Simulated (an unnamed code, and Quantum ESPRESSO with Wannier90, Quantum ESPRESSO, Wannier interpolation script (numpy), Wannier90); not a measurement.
**SnS in the unnamed code and in Quantum ESPRESSO with Wannier90**

Aim: run one cell of SnS through two programs and see how far the Hall conductivities agree.

Method: PBE, plane waves, spinors with spin–orbit coupling; Wannier interpolation, in the unnamed code, and Quantum ESPRESSO with Wannier90.

## 1. The structure

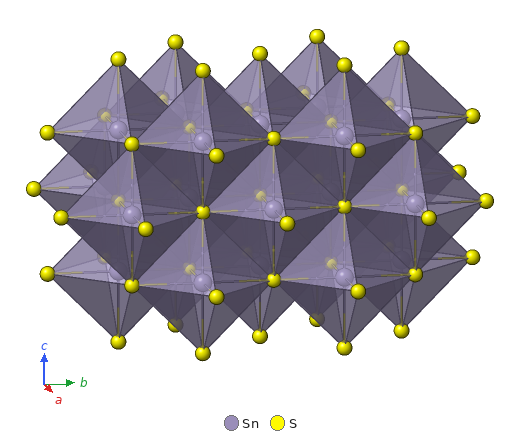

The starting structure, seen slightly off an axis (tin purple, sulfur yellow). 1×2×1 cells are drawn. This picture shows the conventional cell, with its axes. Some periodic images of atoms are drawn too.

Coordinates:

```cif
data_structure
_symmetry_space_group_name_H-M 'P 1'
_symmetry_Int_Tables_number 1
_cell_length_a 4.1012
_cell_length_b 4.1012
_cell_length_c 4.1012
_cell_angle_alpha 60.000
_cell_angle_beta 60.000
_cell_angle_gamma 60.000
_cell_volume 48.78
loop_
_atom_site_label
_atom_site_type_symbol
_atom_site_fract_x
_atom_site_fract_y
_atom_site_fract_z
_atom_site_occupancy
Sn1 Sn 0.50000 0.50000 0.50000 1
S2 S 0.00000 0.00000 0.00000 1
```

The cell is taken from the Crystallography Open Database. 

## 2. Self-consistent run, the unnamed code

A spin Hall current needs spin–orbit coupling here, so the states are spinors from the start. The run fixes the density and the energy scale for the windows of the Wannier step. A path through the zone is solved too, as a test for the model.

Contents of input.yaml:

```yaml
crystal:
  lattice:
    - [0.0, 2.9, 2.9]
    - [2.9, 0.0, 2.9]
    - [2.9, 2.9, 0.0]
  atoms:
    - { symbol: Sn, position: [0.5, 0.5, 0.5] }
    - { symbol: S, position: [0.0, 0.0, 0.0] }
kpoints:
  mp_grid: { grid: [6, 6, 6] }
  band_path:
    path:
      - [0.0, 0.0, 0.0]
      - [0.5, 0.0, 0.5]
      - [0.625, 0.25, 0.625]
      - [0.375, 0.375, 0.75]
      - [0.0, 0.0, 0.0]
      - [0.5, 0.5, 0.5]
    npoints: 15
scf:
  occupations: { method: fermi_dirac, width: 0.05 }
  n_extra_bands: 8
  max_iter: 120
hamiltonian:
  xc: pbe
magnetization:
  noncollinear: true
  spin_orbit: true
output:
  write_bands: true
  eigenvalues: true
checkpoint:
  write: ck
```

The run is started by

```console
> dft run input.yaml --threads 2 --pin off --max-ram 6144MiB --backend cpu --events-out ev --progress --plain --runs-dir out
```

Numbers of over 12 decimals in the logs are rounded to 6 here.

Log:

```text
scf.n_extra_bands = 8 over 20 filled bands (N_el = 20.0): the run solves 28 bands
Engine: dft, aarch64-unknown-linux-gnu
Pseudopotentials: kind: paw_fr
Pseudopotential: Sn, paw_fr, valence charge 14, recommended cutoff 420 eV (normal), Sn.paw#standard-fr
Pseudopotential: S, paw_fr, valence charge 6, recommended cutoff 420 eV (normal), S.paw#standard-fr
Functional definition: PBE
[...]
k-point 0: bands = [... 16 lower, 6.0992, 6.0992, 6.0992, 6.0992, 12.9449, 12.9449, 13.7451, 13.7451, ... 4 higher]
  k-point 1: bands = [... 16 lower, 6.1271, 6.1271, 6.9735, 6.9735, 11.6659, 11.6659, 12.1689, 12.1689, ... 4 higher]
  k-point 2: bands = [... 16 lower, 6.2173, 6.2173, 8.0451, 8.0451, 10.1002, 10.1002, 10.5729, 10.5729, ... 4 higher]
  k-point 15: bands = [... 16 lower, 4.0737, 4.0737, 6.6911, 6.6911, 11.4406, 11.4406, 12.4715, 12.4715, ... 4 higher]
[key lines of the parts left out:]
SCF converged after 7 iterations
Magnetization: |M| = 0.0000 μB,  M = (+0.0000, +0.0000, +0.0000) μB
Free energy (F): -6929.247740 eV
Fermi energy:    8.964253 eV
```

The job ended after 5.8 s (2 threads of Arm Neoverse V2, shared host; peak memory 0.39 GiB).

This step gave:

```
Fermi energy                      : 8.964 eV
gap, the smaller of mesh and path : 0.672 eV
```

The run, held to time reversal, converged; its Fermi energy lies at 8.96 eV on this program's zero.

## 3. Overlaps and projections

Hall sums need up to millions of k-points, far too many to solve directly. Wannier functions carry the Hamiltonian from a coarse mesh to any point. States in the frozen window are kept exactly on the mesh, and the wide outer window gives the s and p orbitals states to project on.

Trial orbitals: Sn 5s, Sn 5p, S 3s and S 3p (16 spinor functions). The windows are counted from the Fermi energy of the run before: outer to 10.3 eV above it, frozen to 1.0 eV.

input.yaml, the sections that differ from step 2:

```yaml
kpoints:
  mp_grid: { grid: [6, 6, 6] }
checkpoint:
  read: ck
output:
  wannier:
    kmesh: [4, 4, 4]
    projections:
      - { species: Sn, l: s, shell: 5 }
      - { species: Sn, l: p, shell: 5 }
      - { species: S, l: s, shell: 3 }
      - { species: S, l: p, shell: 3 }
    seedname: w
    disentanglement: { window: [-5.52, 19.26], frozen_window: [-5.52, 9.95] }
# crystal, scf, hamiltonian, magnetization: as in step 2
```

Log:

```text
[...]
Crystal: 2 atoms, lattice volume = 48.778 Å³
Basis set: ecut = 420 eV, 941 PW (Γ)
Bands: 28, of which v1, the nominal top of the filled ones, is band 20 counted from 1 (19 counted from 0)
Symmetry: 48 space group operations + 48 with time reversal
[...]
k-points: 16 of 216
Projection manifold: j_resolved (fully-relativistic pseudo-atomic orbitals)
[...]
k-point 0: bands = [... 16 lower, 6.0992, 6.0992, 6.0992, 6.0992, 12.9449, 12.9449, 13.7450, 13.7450, ... 4 higher]
  k-point 1: bands = [... 16 lower, 6.1271, 6.1271, 6.9735, 6.9735, 11.6659, 11.6659, 12.1689, 12.1689, ... 4 higher]
  k-point 2: bands = [... 16 lower, 6.2174, 6.2174, 8.0451, 8.0451, 10.1002, 10.1002, 10.5729, 10.5729, ... 4 higher]
  k-point 15: bands = [... 16 lower, 4.0737, 4.0737, 6.6911, 6.6911, 11.4406, 11.4406, 12.4715, 12.4715, ... 4 higher]
[key lines of the parts left out:]
SCF converged after 2 iterations
Magnetization: |M| = 0.0000 μB,  M = (+0.0000, +0.0000, +0.0000) μB
Free energy (F): -6929.247740 eV
Fermi energy:    8.964258 eV
```

The job ended after 5.3 s (2 threads; peak memory 0.4 GiB).

The run warns that some states missed the solver's threshold; the test on the path below shows whether that reached the model.

The run wrote the overlaps, projections and energies for the next step.

## 4. Sums over the zone

Now the model is summed over the zone. Several meshes show the convergence; the finer ones use the symmetry of the state to skip equivalent points.

A script picks the subspace from the projections, lowers the spread by a short descent, and takes spin and orbital operators from the orthonormalised projections. Pairs of states closer than 0.02 eV are damped in the spin and orbital sums (the key broadening serves the optics alone). Meshes are rounded to multiples of the Wannier mesh, and the results are averaged over the point group, which imposes its zeros and equalities. The tops of the windows are set anew from the energies on the Wannier mesh. 

Contents of berry.in:

```
seed = w
model = projections
fermi_energy = 8.96542
temperature = 300
threads = 2
meshes = 28 28 28  64 64 64  92 92 92
reduce_mesh = true
outer_window = -5.52 19.06
frozen_window = -5.52 10.20
subspace_iterations = 15
spread_steps = 150
start = atomic
broadening = 0.05
bands_file = bands.tsv
path = 0 0 0  0.5 0 0.5  0.625 0.25 0.625  0.375 0.375 0.75  0 0 0  0.5 0.5 0.5
check_window = 1.57
```

The run is started by

```console
> python berry.py berry.in
```

Log:

```text
Wannier interpolation of Berry-phase quantities

 bands 40, functions 16, k-points 64 (4 4 4), neighbours 8
 states in the outer window: 20 to 28; frozen: 10 to 14
 subspace: Omega_I = 19.9335 A^2 after 12 iterations; least singular value of the projections 5.63e-01; spread descent 14 steps; share on the trial orbitals 0.9988
 total spread 29.3779 A^2
   n      centre (A)                     spread (A^2)
   1    2.9000    2.9000    2.9000     1.5708
   2    2.9000    2.9000    2.9000     1.5708
   3    2.9000    2.9000    2.9000     2.5970
   4    2.9000    2.9000    2.9000     2.5970
   5    2.9000    2.9000    2.9000     2.5970
   6    2.9000    2.9000    2.9000     2.5970
[...]
sums are averaged over 96 operations of the point group (48 with time reversal)

 bands on the path within 1.57 eV of the Fermi level: miss against the run's own, r.m.s. 24.5 meV, largest 79 meV (200 levels)
 model ready after 1 s

 anomalous Hall conductivity at the Fermi level (S/cm)
   mesh            T = 0: yz          zx          xy    |  T: yz          zx          xy       seconds   points summed
   28   28   28          0.0         0.0         0.0  |         0.0         0.0         0.0       6.2     21952
   64   64   64          0.0         0.0         0.0  |         0.0         0.0         0.0       2.9      9280
   92   92   92          0.0         0.0         0.0  |         0.0         0.0         0.0       6.9     23296
 mesh 28 28 28: spin Hall z:xy x:yz y:zx     236.6     236.6     236.6; orbital     263.3     263.3     263.3; Nernst   0.000   0.000   0.000
 mesh 64 64 64: spin Hall z:xy x:yz y:zx     235.0     235.0     235.0; orbital     263.7     263.7     263.7; Nernst   0.000   0.000   0.000
 mesh 92 92 92: spin Hall z:xy x:yz y:zx     235.0     235.0     235.0; orbital     263.7     263.7     263.7; Nernst   0.000   0.000   0.000
 largest part removed by the averaging on the shifted mesh 28 28 28 (noise of model and mesh): ahc 0, shc 3, ohc 1

 at the Fermi level, T = 300 K: states below 10.004, density of states 0.078 /eV a cell
[...]
plasma energies xx yy zz (eV):    1.004    1.004    1.004
[...]
spin Hall conductivity ((hbar/e) S/cm); rows current, columns field
   x         0.0        0.0        0.0
             0.0        0.0      235.0
             0.0     -235.0        0.0
   y         0.0        0.0     -235.0
             0.0        0.0        0.0
           235.0        0.0        0.0
   z         0.0      235.0        0.0
          -235.0        0.0        0.0
             0.0        0.0        0.0
 orbital (atom-centred) Hall conductivity ((hbar/e) S/cm); rows current, columns field
   x         0.0        0.0        0.0
             0.0        0.0      263.7
             0.0     -263.7        0.0
   y         0.0        0.0     -263.7
             0.0        0.0        0.0
           263.7        0.0        0.0
   z         0.0      263.7        0.0
          -263.7        0.0        0.0
             0.0        0.0        0.0
[...]
done after 17 s
```

Elapsed: 17 s, on 2 threads; peak memory 0.12 GiB; 32 s of CPU time.

The model follows the run's bands within 1.57 eV of the Fermi energy to 25 meV r.m.s. and 79 meV at worst, inside the 50 and 400 meV that were set as limits.

On the meshes from coarse to fine the spin Hall component z:xy at 300 K reads 237, 235 and 235 (hbar/e) S/cm. The last step changes it by under 1 %, so at the Fermi energy the sum has settled for this model.

T = 300 K, mesh [92, 92, 92]; the frozen window ends at +1.2 eV, and values beyond are untested. The spin Hall conductivity, z:xy = x:yz = y:zx by shift of the Fermi energy, zero at the neutral filling:

| shift of the Fermi energy (eV) | spin Hall conductivity, z:xy = x:yz = y:zx ((hbar/e) S/cm) |
| --- | --- |
| -1.4 | 74.5 |
| -1.2 | 83.3 |
| -1.0 | 89.9 |
| -0.8 | 95.8 |
| -0.6 | 97.7 |
| -0.4 | 115 |
| -0.2 | 302 |
| 0.0 | 235 |
| 0.2 | 118 |
| 0.4 | 112 |
| 0.6 | 141 |
| 0.8 | 179 |
| 1.0 | 221 |
| 1.2 | 337 |
| 1.4 | 430 |

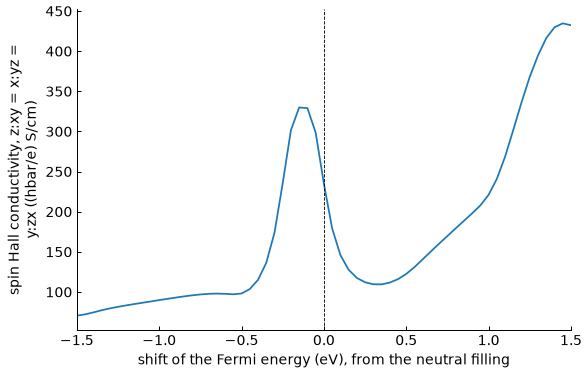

Spin Hall conductivity, z:xy = x:yz = y:zx against shift of the Fermi energy.

## 5. SCF on spinors, Quantum ESPRESSO

The second program starts from the same cell.

Contents of scf.in:

```
&control
  calculation = 'scf', prefix = 'w', outdir = './tmp', pseudo_dir = './pseudo'
/
&system
  ibrav = 0, nat = 2, ntyp = 2
  ecutwfc = 61
  occupations = 'smearing', smearing = 'fd', degauss = 0.003675
  nbnd = 29
  noncolin = .true., lspinorb = .true.
/
&electrons
  conv_thr = 1e-09, mixing_beta = 0.4, mixing_mode = 'plain', electron_maxstep = 100
/
CELL_PARAMETERS angstrom
 0.00000000 2.90000000 2.90000000
 2.90000000 0.00000000 2.90000000
 2.90000000 2.90000000 0.00000000
ATOMIC_SPECIES
 Sn 1.0 Sn.upf
 S 1.0 S.upf
ATOMIC_POSITIONS crystal
 Sn 0.50000000 0.50000000 0.50000000
 S 0.00000000 0.00000000 0.00000000
K_POINTS automatic
 6 6 6 0 0 0
```

The run is started by

```console
> OMP_NUM_THREADS=1 mpirun -n 2 pw.x -nk 2 -in scf.in > scf.out
```

Log:

```text
[excerpt: banner, timings and solver notes left out]
Program PWSCF v.7.5 starts
     bravais-lattice index     =            0
     lattice parameter (alat)  =       7.7502  a.u.
     unit-cell volume          =     329.1703 (a.u.)^3
     number of atoms/cell      =            2
     number of atomic types    =            2
     number of electrons       =        20.00
     number of Kohn-Sham states=           29
[...]
Called by electrons:
     Called by c_bands:
     Called by *egterg:
     Called by h_psi:
                                        0.00s GPU  (     354 calls)
     General routines
     Parallel routines
=------------------------------------------------------------------------------=
   JOB DONE.
=------------------------------------------------------------------------------=
=------------------------------------------------------------------------------=
   JOB DONE.
=------------------------------------------------------------------------------=
[key lines of the parts left out:]
!    total energy              =    -179.66913247 Ry
the Fermi energy is     9.1401 ev
convergence has been achieved in  10 iterations
```

This step gave:

```yaml
fermi_energy: 9.140 eV
```

The run, held to time reversal, converged; its Fermi energy lies at 9.14 eV on this program's zero.

## 6. Non-self-consistent run

This interface needs every point of a uniform mesh, without symmetry, and many empty states for the outer window.

Contents of nscf.in:

```
&control
  calculation = 'nscf', prefix = 'w', outdir = './tmp', pseudo_dir = './pseudo', verbosity = 'low'
/
&system
  ibrav = 0, nat = 2, ntyp = 2
  ecutwfc = 61
  occupations = 'smearing', smearing = 'fd', degauss = 0.003675
  nbnd = 36
  noncolin = .true., lspinorb = .true.
  nosym = .true., noinv = .true.
/
&electrons
  conv_thr = 1e-09, mixing_beta = 0.4, mixing_mode = 'plain', electron_maxstep = 100, diago_full_acc = .true.
/
CELL_PARAMETERS angstrom
 0.00000000 2.90000000 2.90000000
 2.90000000 0.00000000 2.90000000
 2.90000000 2.90000000 0.00000000
ATOMIC_SPECIES
 Sn 1.0 Sn.upf
 S 1.0 S.upf
ATOMIC_POSITIONS crystal
 Sn 0.50000000 0.50000000 0.50000000
 S 0.00000000 0.00000000 0.00000000
K_POINTS crystal
64
 0.0000000000 0.0000000000 0.0000000000 0.01562500
 0.0000000000 0.0000000000 0.2500000000 0.01562500
 0.0000000000 0.0000000000 0.5000000000 0.01562500
 ... (the rest of the uniform mesh)
```

The run is started by

```console
> OMP_NUM_THREADS=1 mpirun -n 2 pw.x -nk 2 -in nscf.in > nscf.out
```

Log:

```text
[excerpt: banner, timings and solver notes left out]
[banner, memory and clock lines left out]
     bravais-lattice index     =            0
     lattice parameter (alat)  =       7.7502  a.u.
     unit-cell volume          =     329.1703 (a.u.)^3
     number of atoms/cell      =            2
     number of atomic types    =            2
     number of electrons       =        20.00
     number of Kohn-Sham states=           36
     kinetic-energy cutoff     =      61.0000  Ry
     charge density cutoff     =     244.0000  Ry
[...]
-13.4096 -13.4096 -13.4046 -13.4046 -12.3755 -12.3755 -12.3691 -12.3691
   -12.3644 -12.3644  -4.7272  -4.7272   2.0603   2.0603   6.2613   6.2613
     6.3462   6.3462   7.7349   7.7349  10.9962  10.9962  11.4596  11.4596
    11.7106  11.7106  15.2815  15.2815  16.1554  16.1554  16.1616  16.1616
    20.2714  20.2714  20.4445  20.4445
     the Fermi energy is     9.1411 ev
     (compare with:     9.1401 eV, computed in scf)
     XML data file, pseudopotentials, collected wavefunctions
                                        0.00s GPU  (    1277 calls)
                                        0.00s GPU  (    1277 calls)
```

## 7. The interface to Wannier90

Overlaps between neighbouring points give spreads and the position operator; the spin matrices serve the spin current.

Contents of pw2wan.in:

```
&inputpp
  outdir = './tmp', prefix = 'w', seedname = 'w'
  write_mmn = .true., write_amn = .true., write_spn = .true., spn_formatted = .true.
/
```

The run is started by

```console
> OMP_NUM_THREADS=1 mpirun -n 2 pw2wannier90.x -in pw2wan.in > pw2wannier90.out
```

Log:

```text
[excerpt: banner, timings and solver notes left out]
[banner, memory and clock lines left out]
     Reading nscf_save data
     ./tmp/w.save/
     IMPORTANT: XC functional enforced from input :
     Exchange-correlation= PBE
                           (   1   4   3   4   0   0   0)
     Any further DFT definition will be discarded
     Please, verify this is what you really want
     Reading collected, re-writing distributed wavefunctions
      Spin CASE ( non-collinear )
  Wannier mode is: standalone
  -----------------
  *** Reading nnkp
  -----------------
[...]
0.707107    0.707107    0.707107  1  1  1    1.000000
[... cut ...]
  *** Compute  A projections
  Number of local k points =       64
  AMN calculated
  ---------------
  *** Compute  M
  ---------------
  Number of local k points =       64
  MMN calculated
  ------------------
  *** Compute  Spin
  ------------------
  Number of local k points =       64
  SPIN calculated
  *** Orbital terms are not computed
  *** SHC terms are not computed
  ----------------
  *** Write bands
  ----------------
  *** Plot info is not printed
  *** Parity info is not printed
  ------------
  *** Stop pp
  ------------
     Internal routines:
     Internal routines:
```

## 8. Wannier90

The subspace is chosen for smoothness across the zone with the frozen states kept; with no localisation steps the functions are the projections of the trial orbitals on that subspace.

Contents of w.win:

```
num_wann = 16
num_bands = 26
exclude_bands = 1-10
dis_win_max = 16.91
dis_froz_max = 10.38
dis_num_iter = 100
dis_conv_tol = 1e-7
dis_mix_ratio = 0.8
num_iter = 0
conv_tol = 1e-6
conv_window = 4
num_print_cycles = 50
guiding_centres = true
spinors = true
spn_formatted = true
write_u_matrices = true
begin projections
f=0.500000,0.500000,0.500000:s;p
f=0.000000,0.000000,0.000000:s;p
end projections
begin unit_cell_cart
ang
 0.00000000 2.90000000 2.90000000
 2.90000000 0.00000000 2.90000000
 2.90000000 2.90000000 0.00000000
end unit_cell_cart
begin atoms_frac
Sn 0.50000000 0.50000000 0.50000000
S 0.00000000 0.00000000 0.00000000
end atoms_frac
mp_grid = 4 4 4
begin kpoints
 0.0000000000 0.0000000000 0.0000000000
 0.0000000000 0.0000000000 0.2500000000
 0.0000000000 0.0000000000 0.5000000000
 ... (the rest of the uniform mesh)
end kpoints
```

The run is started by

```console
> OMP_NUM_THREADS=1 mpirun -n 2 wannier90.x w > wannier90.out
```

Log:

```text
[excerpt: banners, tables of k-points and intermediate centres left out]
                                    SYSTEM
                                    ------
                              Lattice Vectors (Ang)
                    a_1     0.000000   2.900000   2.900000
                    a_2     2.900000   0.000000   2.900000
                    a_3     2.900000   2.900000   0.000000
                   Unit Cell Volume:      48.77800  (Ang^3)
                        Reciprocal-Space Vectors (Ang^-1)
                    b_1    -1.083308   1.083308   1.083308
[...]
 All done: wannier90 exiting
```

Numbers from this step:

| Property | Result |
| --- | --- |
| gauge-invariant spread | 21.11 Å² |
| diagonal spread | 3.48e-4 Å² |
| off-diagonal spread | 10.33 Å² |
| total spread | 31.45 Å² |

Interpolated by postw90 (geninterp) along a path through the zone, the model misses the run's bands near the Fermi energy by 39 meV r.m.s. (106 meV at most).

(Continued in part 2 of 2.)

[Logs and program files are shortened in this print: banners, set-up blocks, solver, clock and traceback lines can be left out without a mark of their own.]

[Logs are printed without paths, hosts, clocks, repeated set-up lines and the standing remarks that a program may print on its own settings, such as how far it seeks lower states.]

[Hosts, paths, dates, database ids (printed as entryN), source tags and the programs' standing remarks are cut or masked in the printed files.]

[Where a cell is said to come from a database of computed structures, the database is the Materials Project.]

[Lattice constants of own cells that a recipe calls measured were typed without a cited source.]
